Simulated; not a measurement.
Single-point calculation, with input and output: Ni

- system: Ni (2 atoms in the cell)
- method: DFT PBE, scalar-relativistic, plane waves, PAW, PAW set soft_1, spin-polarised

The structure derives from a Materials Project entry. Figures and captions count atoms from 1; the log counts them from 0 in places.

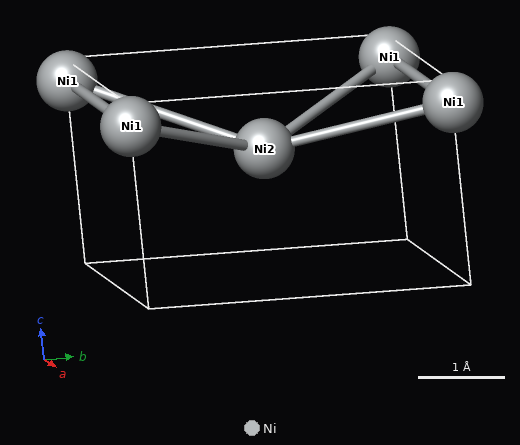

Fig. 1: The structure (ball-and-stick view of the cell of the calculation, set on other vectors, seen slightly off an axis; atoms are numbered from 1 in the order of the input). An atom can appear more than once, as a periodic image.

## Key numbers

| quantity | value |
| --- | --- |
| outcome | converged |
| space group (tolerance 0.01 Å) | P2₁/m (11) |
| electrons treated | 36 |
| free energy | −11679.1986 eV |
| Fermi energy | 17.733 eV |
| gap on the k-point mesh | none (metallic) |
| net moment of the cell | 1.26 μB |
| integrated absolute moment | 1.42 μB |
| pressure | 3.31 GPa |
| largest force (length of the vector) | 0.772 eV/Å |
| hardware | 2 threads of Arm Neoverse V1, 24 GiB of memory available, shared host |
| wall time | 1.8 min (CPU time 3.4 min) |
| peak memory | 1.5 GiB |

## Remarks

The electronic state found may not be the lowest one.

## Input file
```yaml
crystal:
  lattice:
    - [-1.4001489781, 1.4001489781, 1.4001489781]
    - [1.4001489781, -1.4001489781, 1.4001489781]
    - [2.8002979563, 2.8002979563, 0.0]
  atoms:
    - { symbol: Ni, position: [0.0139698852, -0.1082455674, 0.0], spin: 0.64 }
    - { symbol: Ni, position: [0.4860301148, 0.6082455674, 0.5], spin: 0.64 }
basis:
  ecutwfc: 520.0
kpoints:
  mp_grid: { grid: [20, 20, 12] }
hamiltonian:
  xc: pbe
  pseudopotentials: { kind: paw, paw: { folder: soft_1 } }
scf:
  occupations: { method: gaussian, width: 0.15 }
output:
  forces: true
  stress: true
  eigenvalues: true
  populations: true
  write_density: true
  write_potential: true
  elf: true
  volumetric_format: npy
magnetization:
  spin_polarized: true
```

Launched with:
```bash
dft run input.yaml --threads 2 --pin off --max-ram 4096MiB --backend cpu --events-out ev --progress --plain --runs-dir out
```

## Output
```
Engine: dft, aarch64-unknown-linux-gnu
Pseudopotentials: kind: paw
Pseudopotential: Ni, paw, valence charge 18, recommended cutoff 420 eV (normal), [file]
Functional definition: PBE
  parameter kappa = 0.804
  parameter beta = 0.06672455060314922
  exchange = pbe_x(kappa = kappa, mu = beta*pi^2/3)
  correlation = pbe_c(beta = beta)
Crystal: 2 atoms, lattice volume = 21.959 Å³
Basis set: ecut = 520 eV, 609 PW (Γ), exchange–correlation on 40×40×60 points (8 copies of the dense FFT grid, shifted against one another)
Bands: 23, of which v1, the nominal top of the filled ones, is band 18 counted from 1 (17 counted from 0)
Symmetry: 4 space group operations
Space group: P21/m (ITA 11), of the structure as read, at distance tolerance 2.8e-5 Å
Magnetic group: BNS 11.50 (UNI 57), of the structure as read, at distance tolerance 2.8e-5 Å
k-points: 1414 of 4800
Non-local potential: Ni, projectors of the file, l = 0: 3, l = 1: 2, l = 2: 3, l = 3: 1
PAW form: soft (Blöchl's): semilocal exchange-correlation on the pseudo side does not see the compensation charge
PAW one-centre angular grid: Ni, 590 points (default); XC on 64 Gauss nodes
Initial density: superposition of atomic densities (chi_scale 0.1, normalization cell)
Starting moments: Σ|m| = 1.28 μB on 2 of 2 sites
Initial wavefunctions: pseudopotential atomic-orbital guess
Functional: x = pbe(κ = 0.804, μ = 0.2195149727645171), c = pbe(β = 0.06672455060314922)
iter 1 solved again at ethr=2.39e-3 eV; its pass at ethr=3.10e-3 eV (dr2=8.61e-1 eV) is discarded
SCF iter   1: F=—  HF=-11677.685442 eV  |F-HF|=—  |Δ(HF+E_count)|=         —  Δρ=8.53e-2 (↑1.09e-2 ↓8.53e-2)  dr2=8.63e-1  dr2_m=3.98e-1  M=1.600 μB ∫|m|=1.676 μB  β_m=0.30  ethr=2.39e-3  ⟨swp⟩=1.0  Hψ=333673  notcnv=0
Mixer restart at iter 1: flushing history
preconditioner: auto → none  [metal: Δε(μ)=0.000 eV  Ē_g=9.277 eV  σ=0.150 eV  W_gap=0.00  n_scr=6 (ndim 8)  ℏωp=35.4 eV  f_vac=0.000  D(μ)=3.95/eV (n_scr^D=70)  sad-step TF]
SCF iter   2: F=—  HF=-11677.720293 eV  |F-HF|=—  |Δ(HF+E_count)|=   3.49e-2  Δρ=2.67e-2 (↑2.58e-2 ↓2.67e-2)  dr2=2.09e-2  dr2_m=1.28e-1  M=1.498 μB ∫|m|=1.596 μB  β_m=0.37  ethr=2.39e-3  ⟨swp⟩=2.7  Hψ=102837  notcnv=0
SCF iter   3: F=—  HF=-11678.466339 eV  |F-HF|=—  |Δ(HF+E_count)|=   7.46e-1  Δρ=1.38e-2 (↑1.38e-2 ↓8.64e-3)  dr2=7.82e-3  dr2_m=2.20e-2  M=1.426 μB ∫|m|=1.545 μB  β_m=0.51  ethr=5.80e-5  ⟨swp⟩=2.0  Hψ=145887  notcnv=0  defer=212
SCF iter   4: F=—  HF=-11679.030044 eV  |F-HF|=—  |Δ(HF+E_count)|=   5.64e-1  Δρ=1.47e-2 (↑9.65e-3 ↓1.47e-2)  dr2=7.35e-2  dr2_m=2.43e-3  M=1.326 μB ∫|m|=1.470 μB  β_m=0.54  ethr=2.17e-5  ⟨swp⟩=2.0  Hψ=131976  notcnv=0  defer=422
SCF iter   5: F=—  HF=-11679.171701 eV  |F-HF|=—  |Δ(HF+E_count)|=   1.42e-1  Δρ=3.50e-3 (↑9.80e-4 ↓3.50e-3)  dr2=1.43e-3  dr2_m=3.96e-4  M=1.295 μB ∫|m|=1.446 μB  β_m=0.67  ethr=2.17e-5  ⟨swp⟩=2.0  Hψ=132092  notcnv=0  defer=655
SCF iter   6: F=—  HF=-11679.194365 eV  |F-HF|=—  |Δ(HF+E_count)|=   2.27e-2  Δρ=2.35e-3 (↑9.31e-4 ↓2.35e-3)  dr2=1.42e-3  dr2_m=1.58e-4  M=1.269 μB ∫|m|=1.426 μB  β_m=0.83  ethr=3.97e-6  ⟨swp⟩=1.0  Hψ=81096  notcnv=0  defer=655
SCF iter   7: F=—  HF=-11679.197773 eV  |F-HF|=—  |Δ(HF+E_count)|=   3.41e-3  Δρ=1.62e-3 (↑6.22e-4 ↓1.62e-3)  dr2=6.45e-4  dr2_m=6.90e-5  M=1.263 μB ∫|m|=1.421 μB  β_m=0.71  ethr=3.95e-6  ⟨swp⟩=2.1  Hψ=85889  notcnv=0  defer=655
SCF iter   8: F=—  HF=-11679.198545 eV  |F-HF|=—  |Δ(HF+E_count)|=   7.72e-4  Δρ=3.29e-4 (↑9.55e-5 ↓3.29e-4)  dr2=2.15e-5  dr2_m=4.11e-6  M=1.259 μB ∫|m|=1.418 μB  β_m=0.78  ethr=1.79e-6  ⟨swp⟩=2.0  Hψ=91146  notcnv=0  defer=655
SCF iter   9: F=—  HF=-11679.198587 eV  |F-HF|=—  |Δ(HF+E_count)|=   4.22e-5  Δρ=7.50e-5 (↑1.64e-5 ↓7.50e-5)  dr2=9.13e-7  dr2_m=2.63e-7  M=1.258 μB ∫|m|=1.417 μB  β_m=0.84  ethr=5.97e-8  ⟨swp⟩=2.1  Hψ=102478  notcnv=0  defer=655
SCF iter  10: F=—  HF=-11679.198588 eV  |F-HF|=—  |Δ(HF+E_count)|=   1.01e-6  Δρ=1.81e-5 (↑4.73e-6 ↓1.81e-5)  dr2=6.27e-8  dr2_m=1.04e-8  M=1.258 μB ∫|m|=1.417 μB  β_m=0.86  ethr=2.54e-9  ⟨swp⟩=2.0  Hψ=102645  notcnv=0  defer=655
SCF iter  11: F=—  HF=-11679.198589 eV  |F-HF|=—  |Δ(HF+E_count)|=   1.68e-8  Δρ=8.10e-7 (↑5.34e-7 ↓8.10e-7)  dr2=1.47e-10  dr2_m=2.85e-11  M=1.258 μB ∫|m|=1.417 μB  β_m=0.88  ethr=1.74e-10  ⟨swp⟩=2.0  Hψ=102855  notcnv=0  defer=655
SCF iter  12: F=-11679.198589 eV  HF=-11679.198589 eV  |F-HF|=3.64e-12  |Δ(HF+E_count)|=  1.09e-11  Δρ=2.14e-7 (↑1.44e-7 ↓2.14e-7)  dr2=2.89e-12  dr2_m=3.66e-12  M=1.258 μB ∫|m|=1.417 μB  ethr=1.00e-12  ⟨swp⟩=6.7  Hψ=368781  notcnv=0
SCF 1 converged in 12 iterations: F = -11679.198589 eV  dr2 = 2.89e-12
  greatest PAW one-centre occupation: 1.001 electrons in one spin orbital (limit 2), on the Ni atom at site 1 (counted from 0), in its partial waves of l = 1
```

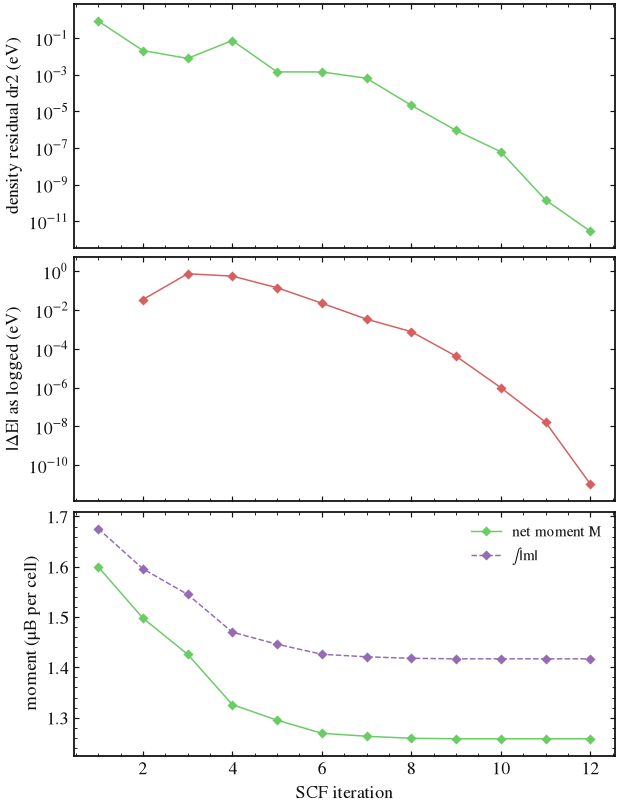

Fig. 2: Convergence of the self-consistent field: density residual dr2, size of the energy change and magnetic moment against the SCF iteration. The residual comes down, with one marked jump up, by a factor of about 9, at step 4. The net moment goes from 1.6 to 1.3 μB per cell.

```
SCF converged after 12 iterations
Magnetization: 1.2580 μB (18.6290 up, 17.3710 down)
Absolute magnetization: 1.4185 μB (∫|ρ↑−ρ↓|, with the PAW one-centre terms)
Spin contamination: 0.0134 ħ² per cell (⟨S²⟩ above its minimum at these occupations)
Per-site moments (μB) at R_I (Å): [(0.6663472100002457, 0.9626308459167704), (0.6663472100002455, 0.9626308459167704)]
Free energy (F): -11679.198589 eV
Harris-Foulkes:  -11679.198589 eV  (|F-HF|=3.64e-12)
Internal energy: -11679.154850 eV  (E = F + TS)
E sigma→0 (E₀):  -11679.176719 eV
Entropy (-TS):   -0.043738 eV (-21.869 meV/atom)
Fermi energy:    17.732816 eV
--- Per-component energies (eV) ---
  E_band       = -582.908004
  E_kinetic    = 678.455342
  E_local      = -5535.207166  (includes V_loc(G=0)·N_el)
  E_nonlocal   = -232.508832
  E_hartree    = 2999.187598
  E_xc         = -225.479303
  E_vxc        = -290.914729  (∫ρ·V_xc dr)
  E_paw        = -3315.083981  (= ΣΔE_a)
  E_vpaw       = -1201.108759  (= ΣTr[D̂ρ^β])
  E_aug_tail   = 0.000841  (compensation charges beyond the density's cutoff)
  E_ewald      = -6048.519348
  E_smearing   = -0.043738  (= −TS)
  E_closure    = -0.000000  (closes the sum)
  Σ components = -11679.198589   (vs F -11679.198589, Δ=0.00e0)
--- Forces (eV/Å), atoms counted from 1 ---
  atom   1  Ni    -0.00809709     0.00809709     0.77186755
  atom   2  Ni     0.00809709    -0.00809709    -0.77186755
  max |Σ_I F_I| component: 1.11e-16 eV/Å
--- Stress (GPa, compression-positive) ---
        6.956332      -1.622684      -2.332873
       -1.622684       6.956332       2.332873
       -2.332873       2.332873      -3.968307
  P = ⅓ Tr σ = 3.3148 GPa (33.148 kbar)
--- Band table (eV; the first three rows and the last of 2828) ---
  k-point 0 ↑: bands = ["-85.8787", "-85.8361", "-46.4520", "-46.1978", "-46.1926", "-46.1509", "-46.0776", "-46.0485", "8.6933", "12.9685", "14.5814", "14.9104", "15.4917", "15.5075", "16.4141", "16.4529", "16.5831", "16.6741", "17.2738", "17.8142", "23.9526", "36.8666", "38.8208"]
  k-point 1 ↑: bands = ["-85.8780", "-85.8368", "-46.4479", "-46.2036", "-46.1908", "-46.1514", "-46.0768", "-46.0490", "8.7653", "12.9475", "14.5754", "14.8965", "15.4868", "15.5236", "16.3294", "16.5127", "16.5460", "16.7433", "17.2474", "17.5052", "24.4228", "36.9557", "38.8464"]
  k-point 2 ↑: bands = ["-85.8759", "-85.8390", "-46.4358", "-46.2178", "-46.1880", "-46.1532", "-46.0747", "-46.0503", "8.9795", "12.8661", "14.5646", "14.8581", "15.4268", "15.6056", "16.2335", "16.4145", "16.6274", "16.8348", "16.8588", "17.1713", "25.6126", "37.2140", "38.9270"]
  k-point 1413 ↓: bands = ["-84.9956", "-84.9956", "-45.5728", "-45.5728", "-45.4344", "-45.4344", "-45.3773", "-45.3773", "13.8291", "13.8291", "14.8094", "14.8094", "16.2966", "16.2966", "17.4996", "17.4996", "18.2439", "18.2439", "21.2125", "21.2125", "26.1104", "26.1104", "30.6020"]
--- Löwdin populations: 2 sites ---
  site symbol       q [e]    m [muB]
     0     Ni     17.7777     0.6572
     1     Ni     17.7777     0.6572
  spilling = 0.012352 (of n_electrons = 36.000000)
```

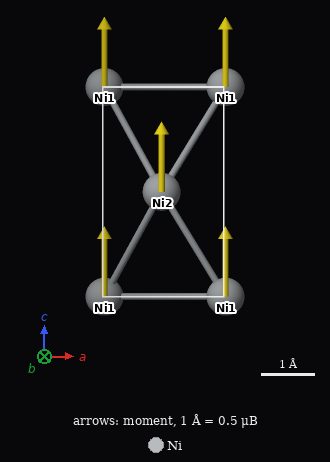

Fig. 3: Magnetic moments of the sites as yellow arrows (ball-and-stick view of the cell of the calculation, along the b axis; atoms are numbered from 1 in the order of the input); small moments hardly show. The run is collinear, so the axis drawn is arbitrary. Site moments: Ni1, Ni2 (0.67 μB). They are counted near the atoms and needn't add up to the moment of the cell.

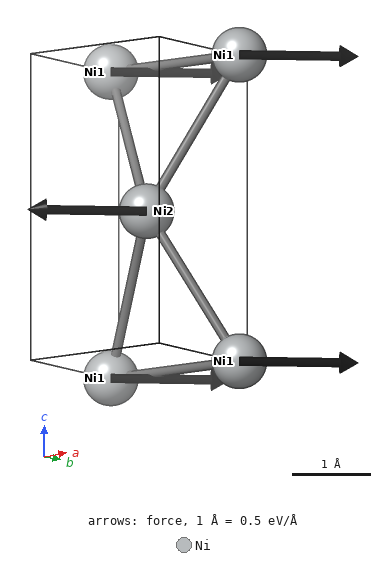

Fig. 4: Forces on the atoms as black arrows (ball-and-stick view of the cell of the calculation, seen at an oblique angle; atoms are numbered from 1 in the order of the input). The largest act on Ni1, Ni2 (0.77 eV/Å). The geometry is not a stationary point of this energy.

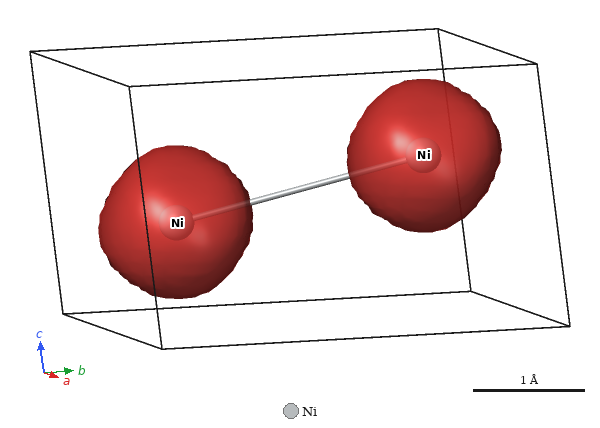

Fig. 5: Isosurfaces of the magnetisation density (up minus down) at +0.1 (red) and −0.1 e/Å³ (blue), seen slightly off an axis. Sticks mark near contacts. The outline is the cell set on symmetry axes. The cell of the calculation (2 atoms) carries 1.3 μB net. Only one sign reaches the isovalue. The fields are those of the smooth PAW valence density.

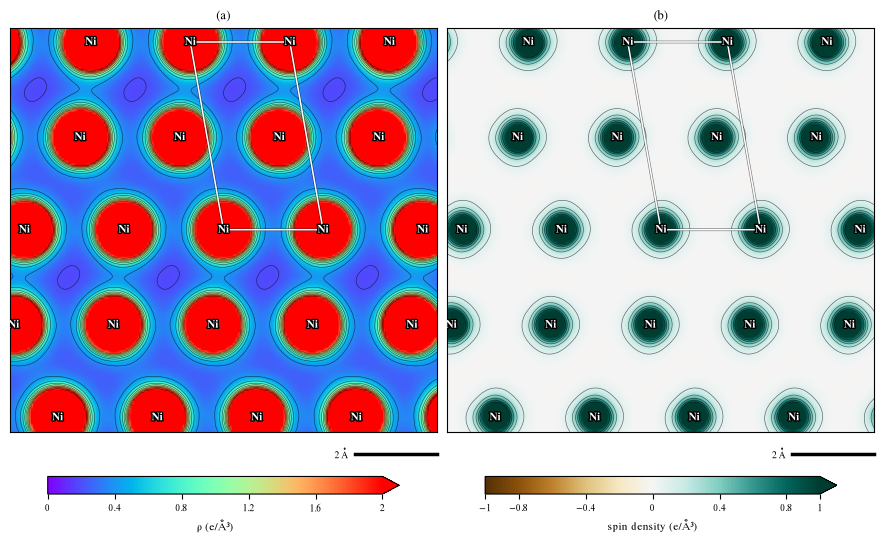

Fig. 6: (a) valence charge density (pseudo); (b) spin density (up minus down) on the (110) plane of the conventional cell. The section cuts through Ni sites. Ni–Ni (2.33 Å): the density is about 0.41 e/Å³ at the midpoint. Ni–Ni (2.43 Å): ρ at the midpoint is about 0.34 e/Å³. Ni–Ni (2.50 Å): ρ is about 0.33 e/Å³ halfway. Away from the nuclei the density in this plane falls to 0.18 e/Å³ at its lowest. The cell of the calculation (2 atoms) carries 1.3 μB net.
